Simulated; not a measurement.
**YSe: energies, forces and stress near the listed structure**

A set of self-consistent runs on YSe under moves of single atoms, further strains and shifts, swapped elements, distortions that keep the symmetry, other functionals, to map its energy surface near the listed cell.

Program: an electronic-structure code. Level of theory: DFT PBE, scalar-relativistic, plane waves, PAW. These are calculated values, not measurements.

## (1) The structure to begin with

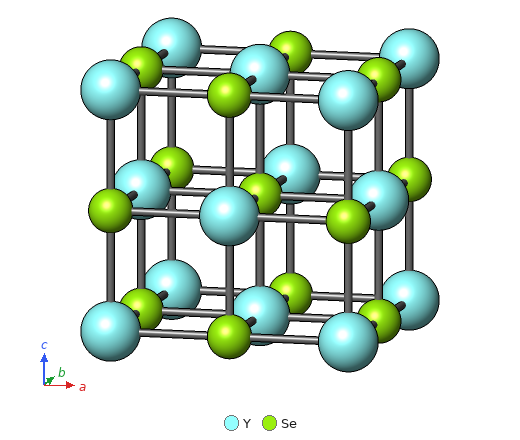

The starting structure, seen slightly off an axis (yttrium light teal, selenium green). Atoms on the faces are drawn again on the opposite ones. The cell drawn here is the conventional one.

Structure file:

```
Y Se
1.0
     0.00000    2.87500    2.87500
     2.87500    0.00000    2.87500
     2.87500    2.87500    0.00000
Y Se
1 1
Cartesian
  0.0000 0.0000 0.0000
  2.8750 2.8750 2.8750
```

The structure comes from the Crystallography Open Database.

## (2) One element swapped, cell strained: Se → Te, first probe

What differs from the listed cell: Te takes all sites of Se, and lengths are scaled by 1.035 as a first guess of the size; strain xx, yy, zz, yz, xz, xy = -2.7, -2.7, -2.7, +0.0, +0.0, +0.0 %.

File input.yaml:

```yaml
crystal:
  lattice:
    - [0.0, 2.8952782097, 2.8952782097]
    - [2.8952782097, 0.0, 2.8952782097]
    - [2.8952782097, 2.8952782097, 0.0]
  atoms:
    - { symbol: "Y", position: [0.0, 0.0, 0.0] }
    - { symbol: Te, position: [0.5, 0.5, 0.5] }
basis:
  ecutwfc: 420
kpoints:
  mp_grid: { grid: [6, 6, 6] }
hamiltonian:
  xc: pbe
scf:
  occupations: { method: gaussian, width: 0.1 }
output:
  forces: true
  stress: true
  eigenvalues: true
```

What it wrote, shortened:

```text
Warning: RAYON_NUM_THREADS=1 ignored (pool sized by the plan → 1); use --threads N
[...]
Pseudopotentials: kind: paw
Pseudopotential: Y, paw, valence charge 11, recommended cutoff 420 eV (normal), Y.paw
Pseudopotential: Te, paw, valence charge 16, recommended cutoff 420 eV (normal), Te.paw
Functional definition: PBE
[...]
Crystal: 2 atoms, lattice volume = 48.540 Å³
Basis set: ecut = 420 eV, 941 PW (Γ), exchange–correlation on 60×60×60 points (8 copies of the dense FFT grid, shifted against one another)
Bands: 18, of which v1, the nominal top of the filled ones, is band 14 counted from 1 (13 counted from 0)
Symmetry: 48 space group operations
Space group: Fm-3m (ITA 225), of the structure as read, at distance tolerance 3.6e-5 Å
k-points: 16 of 216
[...]
SCF iter   1: F=—  HF=-10830.800992 eV  |F-HF|=—  |Δ(HF+E_count)|=         —  Δρ=1.31e-3  dr2=1.11e-3  ethr=1.77e-3  ⟨swp⟩=5.6  Hψ=1471  notcnv=0
[...]
SCF iter   6: F=-10830.799626 eV  HF=-10830.799626 eV  |F-HF|=3.25e-9  |Δ(HF+E_count)|=   4.01e-8  Δρ=3.44e-6  dr2=2.36e-9  ethr=2.15e-10  ⟨swp⟩=3.9  Hψ=1170  notcnv=0
[...]
SCF converged after 6 iterations
Free energy (F): -10830.799626 eV
[...]
E sigma→0 (E₀):  -10830.797048 eV
Entropy (-TS):   -0.005155 eV (-2.577 meV/atom)
Fermi energy:    14.652816 eV
[...]
--- Forces (eV/Å), atoms counted from 1 ---
  atom   1  Y     -0.00000000     0.00000000    -0.00000000
  atom   2  Te     0.00000000    -0.00000000    -0.00000000
[...]
--- Stress (GPa, compression-positive) ---
       17.790531       0.000000      -0.000000
        0.000000      17.790531      -0.000000
       -0.000000      -0.000000      17.790531
  P = ⅓ Tr σ = 17.7905 GPa (177.905 kbar)
--- Band table (eV; the first three rows and the last of 16) ---
  k-point 0: bands = ["-28.6732", "-23.3328", "-23.3328", "-23.2914", "-23.2914", "-23.2914", "-8.7349", "-8.7349", "-8.7349", "0.8003", "12.6442", "12.6442", "12.6442", "14.2180", "14.2180", "14.2180", "15.0343", "15.0343"]
[...]
```

Wall time 1.8 s (1 thread of an Arm CPU, shared host); peak memory 0.29 GiB.

## (3) One element swapped, cell strained: Se → Te

input.yaml: that of step 2 with these lines changed.

```diff
@@ -11,3 +11,3 @@
 kpoints:
-  mp_grid: { grid: [6, 6, 6] }
+  mp_grid: { grid: [12, 12, 12] }
 hamiltonian:
```

What it wrote, shortened:

```text
Warning: RAYON_NUM_THREADS=1 ignored (pool sized by the plan → 1); use --threads N
[...]
[... 4 set-up lines as earlier in the session ...]
[...]
Crystal: 2 atoms, lattice volume = 48.540 Å³
Basis set: ecut = 420 eV, 941 PW (Γ), exchange–correlation on 60×60×60 points (8 copies of the dense FFT grid, shifted against one another)
Bands: 18, of which v1, the nominal top of the filled ones, is band 14 counted from 1 (13 counted from 0)
[... 2 set-up lines as earlier in the session ...]
k-points: 72 of 1728
[...]
SCF iter   1: F=—  HF=-10830.802526 eV  |F-HF|=—  |Δ(HF+E_count)|=         —  Δρ=1.48e-3  dr2=1.56e-3  ethr=1.77e-3  ⟨swp⟩=5.6  Hψ=6625  notcnv=0
[...]
SCF iter   6: F=-10830.800928 eV  HF=-10830.800928 eV  |F-HF|=2.15e-9  |Δ(HF+E_count)|=   8.14e-9  Δρ=1.61e-6  dr2=2.07e-9  ethr=3.02e-11  ⟨swp⟩=3.3  Hψ=5169  notcnv=0
[...]
SCF converged after 6 iterations
Free energy (F): -10830.800928 eV
[...]
E sigma→0 (E₀):  -10830.799553 eV
Entropy (-TS):   -0.002750 eV (-1.375 meV/atom)
Fermi energy:    14.628964 eV
[...]
--- Forces (eV/Å), atoms counted from 1 ---
  atom   1  Y     -0.00000000     0.00000000     0.00000000
  atom   2  Te     0.00000000    -0.00000000     0.00000000
[...]
--- Stress (GPa, compression-positive) ---
       17.694504       0.000000       0.000000
        0.000000      17.694504       0.000000
       -0.000000      -0.000000      17.694504
  P = ⅓ Tr σ = 17.6945 GPa (176.945 kbar)
--- Band table (eV; the first three rows and the last of 72) ---
  k-point 0: bands = ["-28.6658", "-23.3489", "-23.3489", "-23.3076", "-23.3076", "-23.3076", "-8.7280", "-8.7280", "-8.7280", "0.7935", "12.6376", "12.6376", "12.6376", "14.2199", "14.2199", "14.2199", "15.0362", "15.0362"]
[...]
```

Wall time 5.2 s (1 thread of an Arm CPU, shared host); peak memory 0.35 GiB.

## (4) A change within the space group

What differs from the listed cell: strain xx, yy, zz, yz, xz, xy = +4.9, +4.9, +4.9, +0.0, +0.0, +0.0 %.

File input.yaml:

```yaml
crystal:
  lattice:
    - [0.0, 3.01553, 3.01553]
    - [3.01553, 0.0, 3.01553]
    - [3.01553, 3.01553, 0.0]
  atoms:
    - { symbol: "Y", position: [0.0, 0.0, 0.0] }
    - { symbol: Se, position: [0.5, 0.5, 0.5] }
basis:
  ecutwfc: 420
kpoints:
  mp_grid: { grid: [12, 12, 12] }
hamiltonian:
  xc: pbe
scf:
  occupations: { method: gaussian, width: 0.1 }
output:
  forces: true
  stress: true
  eigenvalues: true
```

What it wrote, shortened:

```text
Warning: RAYON_NUM_THREADS=1 ignored (pool sized by the plan → 1); use --threads N
[...]
[... 2 set-up lines as earlier in the session ...]
Pseudopotential: Se, paw, valence charge 16, recommended cutoff 420 eV (normal), Se.paw
[... 1 set-up line as earlier in the session ...]
[...]
Crystal: 2 atoms, lattice volume = 54.843 Å³
Basis set: ecut = 420 eV, 1067 PW (Γ), exchange–correlation on 60×60×60 points (8 copies of the dense FFT grid, shifted against one another)
Bands: 18, of which v1, the nominal top of the filled ones, is band 14 counted from 1 (13 counted from 0)
[... 1 set-up line as earlier in the session ...]
Space group: Fm-3m (ITA 225), of the structure as read, at distance tolerance 3.8e-5 Å
k-points: 72 of 1728
[...]
SCF iter   1: F=—  HF=-9321.127551 eV  |F-HF|=—  |Δ(HF+E_count)|=         —  Δρ=1.09e-3  dr2=4.81e-4  ethr=1.77e-3  ⟨swp⟩=6.2  Hψ=5769  notcnv=0
[...]
SCF iter   7: F=-9321.125943 eV  HF=-9321.125943 eV  |F-HF|=2.30e-9  |Δ(HF+E_count)|=   2.36e-8  Δρ=1.83e-6  dr2=3.01e-9  ethr=3.70e-10  ⟨swp⟩=4.7  Hψ=4213  notcnv=0
[...]
SCF converged after 7 iterations
Free energy (F): -9321.125943 eV
[...]
E sigma→0 (E₀):  -9321.123655 eV
Entropy (-TS):   -0.004576 eV (-2.288 meV/atom)
Fermi energy:    10.872666 eV
[...]
--- Forces (eV/Å), atoms counted from 1 ---
  atom   1  Y     -0.00000000     0.00000000     0.00000000
  atom   2  Se     0.00000000     0.00000000    -0.00000000
[...]
--- Stress (GPa, compression-positive) ---
       -7.738380       0.000000      -0.000000
        0.000000      -7.738380      -0.000000
        0.000000      -0.000000      -7.738380
  P = ⅓ Tr σ = -7.7384 GPa (-77.384 kbar)
--- Band table (eV; the first three rows and the last of 72) ---
  k-point 0: bands = ["-38.1105", "-38.1105", "-38.1028", "-38.1028", "-38.1028", "-33.2955", "-13.2314", "-13.2314", "-13.2314", "-3.8296", "7.7945", "7.7945", "7.7945", "10.6765", "10.7335", "10.7335", "10.7335", "11.3450"]
[...]
```

Run time: 5.6 s. Hardware: 1 thread of an Arm CPU, shared host; peak memory 0.35 GiB.

## (5) One element swapped, cell strained: Se → Te, first probe

The change: Te takes all sites of Se, and lengths are scaled by 1.035 as a first guess of the size; strain xx, yy, zz, yz, xz, xy = +4.4, +4.4, +4.4, +0.0, +0.0, +0.0 %.

File input.yaml:

```yaml
crystal:
  lattice:
    - [0.0, 3.1066336677, 3.1066336677]
    - [3.1066336677, 0.0, 3.1066336677]
    - [3.1066336677, 3.1066336677, 0.0]
  atoms:
    - { symbol: "Y", position: [0.0, 0.0, 0.0] }
    - { symbol: Te, position: [0.5, 0.5, 0.5] }
basis:
  ecutwfc: 420
kpoints:
  mp_grid: { grid: [6, 6, 6] }
hamiltonian:
  xc: pbe
scf:
  occupations: { method: gaussian, width: 0.1 }
output:
  forces: true
  stress: true
  eigenvalues: true
```

What it wrote, shortened:

```text
Warning: RAYON_NUM_THREADS=1 ignored (pool sized by the plan → 1); use --threads N
[...]
[... 4 set-up lines as earlier in the session ...]
[...]
Crystal: 2 atoms, lattice volume = 59.965 Å³
Basis set: ecut = 420 eV, 1211 PW (Γ), exchange–correlation on 60×60×60 points (8 copies of the dense FFT grid, shifted against one another)
Bands: 18, of which v1, the nominal top of the filled ones, is band 14 counted from 1 (13 counted from 0)
[... 1 set-up line as earlier in the session ...]
Space group: Fm-3m (ITA 225), of the structure as read, at distance tolerance 3.9e-5 Å
k-points: 16 of 216
[...]
SCF iter   1: F=—  HF=-10831.272909 eV  |F-HF|=—  |Δ(HF+E_count)|=         —  Δρ=1.10e-3  dr2=8.15e-4  ethr=1.77e-3  ⟨swp⟩=5.6  Hψ=1456  notcnv=0
[...]
SCF iter   6: F=-10831.271859 eV  HF=-10831.271859 eV  |F-HF|=1.38e-10  |Δ(HF+E_count)|=   1.10e-8  Δρ=3.50e-6  dr2=4.96e-9  ethr=3.70e-10  ⟨swp⟩=6.4  Hψ=1251  notcnv=0
[...]
SCF converged after 6 iterations
Free energy (F): -10831.271859 eV
[...]
E sigma→0 (E₀):  -10831.269737 eV
Entropy (-TS):   -0.004244 eV (-2.122 meV/atom)
Fermi energy:    11.614144 eV
[...]
--- Forces (eV/Å), atoms counted from 1 ---
  atom   1  Y     -0.00000000     0.00000000    -0.00000000
  atom   2  Te     0.00000000    -0.00000000    -0.00000000
[...]
--- Stress (GPa, compression-positive) ---
       -1.258763      -0.000000       0.000000
       -0.000000      -1.258763      -0.000000
        0.000000      -0.000000      -1.258763
  P = ⅓ Tr σ = -1.2588 GPa (-12.588 kbar)
--- Band table (eV; the first three rows and the last of 16) ---
  k-point 0: bands = ["-32.4014", "-26.2668", "-26.2668", "-26.2429", "-26.2429", "-26.2429", "-12.3811", "-12.3811", "-12.3811", "-1.4909", "9.2952", "9.2952", "9.2952", "11.3461", "11.3461", "11.3461", "11.8828", "11.8828"]
[...]
```

It took 1.9 s on 1 thread of an Arm CPU, shared host; peak memory 0.3 GiB.

## (6) One element swapped, cell strained: Se → Te

input.yaml: that of step 5 with these lines changed.

```diff
@@ -11,3 +11,3 @@
 kpoints:
-  mp_grid: { grid: [6, 6, 6] }
+  mp_grid: { grid: [12, 12, 12] }
 hamiltonian:
```

What it wrote, shortened:

```text
Warning: RAYON_NUM_THREADS=1 ignored (pool sized by the plan → 1); use --threads N
[...]
[... 4 set-up lines as earlier in the session ...]
[...]
Crystal: 2 atoms, lattice volume = 59.965 Å³
Basis set: ecut = 420 eV, 1211 PW (Γ), exchange–correlation on 60×60×60 points (8 copies of the dense FFT grid, shifted against one another)
Bands: 18, of which v1, the nominal top of the filled ones, is band 14 counted from 1 (13 counted from 0)
[... 2 set-up lines as earlier in the session ...]
k-points: 72 of 1728
[...]
SCF iter   1: F=—  HF=-10831.270066 eV  |F-HF|=—  |Δ(HF+E_count)|=         —  Δρ=1.18e-3  dr2=1.17e-3  ethr=1.77e-3  ⟨swp⟩=5.8  Hψ=6490  notcnv=0
[...]
SCF iter   7: F=-10831.268891 eV  HF=-10831.268891 eV  |F-HF|=3.16e-8  |Δ(HF+E_count)|=   1.12e-7  Δρ=7.45e-6  dr2=2.06e-8  ethr=3.70e-10  ⟨swp⟩=5.4  Hψ=4914  notcnv=0
[...]
SCF converged after 7 iterations
Free energy (F): -10831.268891 eV
[...]
E sigma→0 (E₀):  -10831.267050 eV
Entropy (-TS):   -0.003682 eV (-1.841 meV/atom)
Fermi energy:    11.601637 eV
[...]
--- Forces (eV/Å), atoms counted from 1 ---
  atom   1  Y     -0.00000000     0.00000000     0.00000000
  atom   2  Te     0.00000000    -0.00000000     0.00000000
[...]
--- Stress (GPa, compression-positive) ---
       -1.292457       0.000000      -0.000000
       -0.000000      -1.292457      -0.000000
        0.000000      -0.000000      -1.292457
  P = ⅓ Tr σ = -1.2925 GPa (-12.925 kbar)
--- Band table (eV; the first three rows and the last of 72) ---
  k-point 0: bands = ["-32.3916", "-26.2788", "-26.2788", "-26.2550", "-26.2550", "-26.2550", "-12.3720", "-12.3720", "-12.3720", "-1.4966", "9.2901", "9.2901", "9.2901", "11.3492", "11.3492", "11.3492", "11.8862", "11.8862"]
[...]
```

It took 6.1 s on 1 thread of an Arm CPU, shared host; peak memory 0.36 GiB.

## (7) A distortion of lower symmetry

What differs from the listed cell: strain xx, yy, zz, yz, xz, xy = +1.5, +0.6, +0.6, -1.0, +0.0, +0.0 %; atoms moved by 0.15 Å root mean square, at most 0.15 Å.

File input.yaml:

```yaml
crystal:
  lattice:
    - [0.0, 2.8639025, 2.8639025]
    - [2.91832625, -0.02875, 2.8926525]
    - [2.91832625, 2.8926525, -0.02875]
  atoms:
    - { symbol: "Y", position: [-0.0199079597, 0.043749203, -0.0039332835] }
    - { symbol: Se, position: [0.5199079597, 0.456250797, 0.5039332835] }
basis:
  ecutwfc: 420
kpoints:
  mp_grid: { grid: [12, 12, 12] }
hamiltonian:
  xc: pbe
scf:
  occupations: { method: gaussian, width: 0.1 }
output:
  forces: true
  stress: true
  eigenvalues: true
```

What it wrote, shortened:

```text
Warning: RAYON_NUM_THREADS=1 ignored (pool sized by the plan → 1); use --threads N
[...]
[... 4 set-up lines as earlier in the session ...]
[...]
Crystal: 2 atoms, lattice volume = 48.833 Å³
Basis set: ecut = 420 eV, 941 PW (Γ), exchange–correlation on 60×60×60 points (8 copies of the dense FFT grid, shifted against one another)
Bands: 18, of which v1, the nominal top of the filled ones, is band 14 counted from 1 (13 counted from 0)
Symmetry: 2 space group operations
Space group: Cm (ITA 8), of the structure as read, at distance tolerance 3.7e-5 Å
k-points: 476 of 1728 (time reversal used)
[...]
SCF iter   1: F=—  HF=-9321.048163 eV  |F-HF|=—  |Δ(HF+E_count)|=         —  Δρ=9.80e-4  dr2=2.45e-4  ethr=1.77e-3  ⟨swp⟩=5.9  Hψ=40143  notcnv=0
[...]
SCF iter   6: F=-9321.047594 eV  HF=-9321.047594 eV  |F-HF|=3.54e-8  |Δ(HF+E_count)|=   4.53e-8  Δρ=1.07e-5  dr2=7.48e-8  ethr=3.70e-10  ⟨swp⟩=3.8  Hψ=34104  notcnv=0
[...]
SCF converged after 6 iterations
Free energy (F): -9321.047594 eV
[...]
E sigma→0 (E₀):  -9321.045188 eV
Entropy (-TS):   -0.004814 eV (-2.407 meV/atom)
Fermi energy:    12.307847 eV
[...]
--- Forces (eV/Å), atoms counted from 1 ---
  atom   1  Y     -1.31073522     0.78941224    -0.78941224
  atom   2  Se     1.31075858    -0.78941807     0.78941807
[...]
--- Stress (GPa, compression-positive) ---
        3.101244       0.719776      -0.719776
        0.719776       0.851657       0.615858
       -0.719776       0.615858       0.851657
  P = ⅓ Tr σ = 1.6015 GPa (16.015 kbar)
--- Band table (eV; the first three rows and the last of 476) ---
  k-point 0: bands = ["-36.6725", "-36.6724", "-36.6641", "-36.6606", "-36.6597", "-31.3436", "-11.3477", "-11.3259", "-11.3115", "-2.7117", "8.9486", "8.9648", "9.0470", "12.1552", "12.4634", "12.6975", "12.8161", "13.2551"]
[...]
```

Run time: 56 s. Hardware: 1 thread of an Arm CPU, shared host; peak memory 0.67 GiB.

## (8) Functional and cell changed: r2SCAN

Against the listed cell: strain xx, yy, zz, yz, xz, xy = -3.6, -3.6, -3.6, +0.0, +0.0, +0.0 %.

File input.yaml:

```yaml
crystal:
  lattice:
    - [0.0, 2.77135625, 2.77135625]
    - [2.77135625, 0.0, 2.77135625]
    - [2.77135625, 2.77135625, 0.0]
  atoms:
    - { symbol: "Y", position: [0.0, 0.0, 0.0] }
    - { symbol: Se, position: [0.5, 0.5, 0.5] }
basis:
  ecutwfc: 500
kpoints:
  mp_grid: { grid: [12, 12, 12] }
hamiltonian:
  xc: r2scan
scf:
  occupations: { method: gaussian, width: 0.1 }
output:
  forces: true
  stress: true
  eigenvalues: true
```

What it wrote, shortened:

```text
Warning: RAYON_NUM_THREADS=1 ignored (pool sized by the plan → 1); use --threads N
[...]
[... 1 set-up line as earlier in the session ...]
Pseudopotential: Y, paw, valence charge 11, recommended cutoff 500 eV (meta_gga), Y.paw
Pseudopotential: Se, paw, valence charge 16, recommended cutoff 500 eV (meta_gga), Se.paw
Functional definition: r2SCAN
[...]
Crystal: 2 atoms, lattice volume = 42.570 Å³
Basis set: ecut = 500 eV, 1067 PW (Γ), exchange–correlation on 120×120×120 points (64 copies of the dense FFT grid, shifted against one another)
Bands: 18, of which v1, the nominal top of the filled ones, is band 14 counted from 1 (13 counted from 0)
[... 1 set-up line as earlier in the session ...]
Space group: Fm-3m (ITA 225), of the structure as read, at distance tolerance 3.5e-5 Å
k-points: 72 of 1728
[...]
SCF iter   1: F=—  HF=-9341.643636 eV  |F-HF|=—  |Δ(HF+E_count)|=         —  Δρ=5.82e-3  dr2=2.15e-2  dr2_τ=1.45e-2  ethr=1.77e-3  ⟨swp⟩=5.7  Hψ=6231  notcnv=0
[...]
SCF iter   6: F=-9341.714048 eV  HF=-9341.714048 eV  |F-HF|=1.30e-8  |Δ(HF+E_count)|=   2.76e-7  Δρ=7.65e-6  dr2=2.57e-8  dr2_τ=5.66e-9  ethr=3.70e-10  ⟨swp⟩=4.5  Hψ=5303  notcnv=0
[...]
SCF converged after 6 iterations
Free energy (F): -9341.714048 eV
[...]
E sigma→0 (E₀):  -9341.713190 eV
Entropy (-TS):   -0.001716 eV (-0.858 meV/atom)
Fermi energy:    14.545236 eV
[...]
--- Forces (eV/Å), atoms counted from 1 ---
  atom   1  Y     -0.00000000     0.00000000    -0.00000000
  atom   2  Se     0.00000000    -0.00000000     0.00000000
[...]
--- Stress (GPa, compression-positive) ---
       12.375703       0.000000       0.000000
        0.000000      12.375703       0.000000
       -0.000000       0.000000      12.375703
  P = ⅓ Tr σ = 12.3757 GPa (123.757 kbar)
--- Band table (eV; the first three rows and the last of 72) ---
  k-point 0: bands = ["-35.6170", "-35.6170", "-35.6027", "-35.6027", "-35.6027", "-30.5295", "-9.8603", "-9.8603", "-9.8603", "-1.8533", "11.1080", "11.1080", "11.1080", "14.2479", "14.2479", "14.2479", "15.1850", "15.1850"]
[...]
```

It took 11 s on 1 thread of an Arm CPU, shared host; peak memory 0.47 GiB.

## (9) A single atom displaced

The change: atom 1 (Y) moved by 0.22 Å.

File input.yaml:

```yaml
crystal:
  lattice:
    - [0.0, 2.875, 2.875]
    - [2.875, 0.0, 2.875]
    - [2.875, 2.875, 0.0]
  atoms:
    - { symbol: "Y", position: [-0.0258747826, 0.0643721739, -0.0361356522] }
    - { symbol: Se, position: [0.5, 0.5, 0.5] }
basis:
  ecutwfc: 420
kpoints:
  mp_grid: { grid: [12, 12, 12] }
hamiltonian:
  xc: pbe
scf:
  occupations: { method: gaussian, width: 0.1 }
output:
  forces: true
  stress: true
  eigenvalues: true
  populations: true
```

What it wrote, shortened:

```text
Warning: RAYON_NUM_THREADS=1 ignored (pool sized by the plan → 1); use --threads N
[...]
[... 4 set-up lines as earlier in the session ...]
[...]
Crystal: 2 atoms, lattice volume = 47.527 Å³
Basis set: ecut = 420 eV, 941 PW (Γ), exchange–correlation on 60×60×60 points (8 copies of the dense FFT grid, shifted against one another)
Bands: 18, of which v1, the nominal top of the filled ones, is band 14 counted from 1 (13 counted from 0)
Symmetry: 1 space group operations
Space group: P1 (ITA 1), of the structure as read, at distance tolerance 3.6e-5 Å
k-points: 868 of 1728 (time reversal used)
[...]
SCF converged after 6 iterations
Free energy (F): -9321.149058 eV
[...]
E sigma→0 (E₀):  -9321.147010 eV
Entropy (-TS):   -0.004095 eV (-2.048 meV/atom)
Fermi energy:    12.705791 eV
[...]
--- Forces (eV/Å), atoms counted from 1 ---
  atom   1  Y     -0.49332396     1.18609243    -0.68742295
  atom   2  Se     0.49333749    -1.18612190     0.68744066
[...]
--- Stress (GPa, compression-positive) ---
        1.258804       0.374903      -0.212631
        0.374903       4.449699       0.523189
       -0.212631       0.523189       1.976713
  P = ⅓ Tr σ = 2.5617 GPa (25.617 kbar)
--- Band table (eV; the first three rows and the last of 868) ---
  k-point 0: bands = ["-36.3079", "-36.3067", "-36.2973", "-36.2953", "-36.2951", "-30.9132", "-10.9086", "-10.8908", "-10.8862", "-2.4228", "9.4760", "9.4927", "9.5018", "12.5489", "12.6726", "12.8750", "13.3781", "13.4574"]
[...]
--- Löwdin populations: 2 sites ---
  site symbol       q [e]
     0      Y     10.6804
     1     Se     16.2473
  spilling = 0.002681 (of n_electrons = 27.000000)
```

It took 2.1 min on 1 thread of an Arm CPU, shared host; peak memory 0.93 GiB.

By site:

```csv
atom,Löwdin electrons
Y1,10.68
Se2,16.25
```

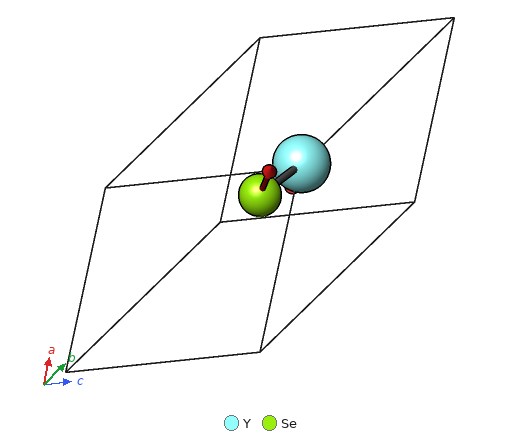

The distorted cell with the forces as red arrows; the longest stands for 1.46 eV/Å.

## (10) Summary of results

```
step                                         case  energy (meV/atom)  pressure (GPa)  largest force (eV/Å)  gap on the mesh (eV)
                         listed cell, run earlier                  0             0.8                  0.00                  0.00
   3  one element swapped, cell strained: Se → Te                n/a            17.7                  0.00                  0.00
   4              a change within the space group              +93.3            -7.7                  0.00                  0.00
   6  one element swapped, cell strained: Se → Te                n/a            -1.3                  0.00                  0.00
   7               a distortion of lower symmetry             +132.5             1.6                  1.72                  0.00
   8          functional and cell changed: r2SCAN                n/a            12.4                  0.00                  0.00
   9                      a single atom displaced              +81.6             2.6                  1.46                  0.00
```

Energies are counted from the listed cell, with the smearing taken to zero. Other atoms or functionals have another zero of energy (n/a). A gap of 0.00 means none on the mesh at this level.

At the listed geometry the pressure is 0.8 GPa and the largest force 0.00 eV/Å: close to this functional's equilibrium. No comparable point lies below the listed cell. The costliest is step 7, at 133 meV/atom. Among the distorted cells of the listed formula and level the largest force, 1.72 eV/Å, comes in step 7, shared by 2 atoms. The distorted cells of the listed formula and level show no gap on the mesh. Spin-orbit coupling is left out for Te. Spin polarisation is off in the runs that give these values; a magnetic solution could lie lower.
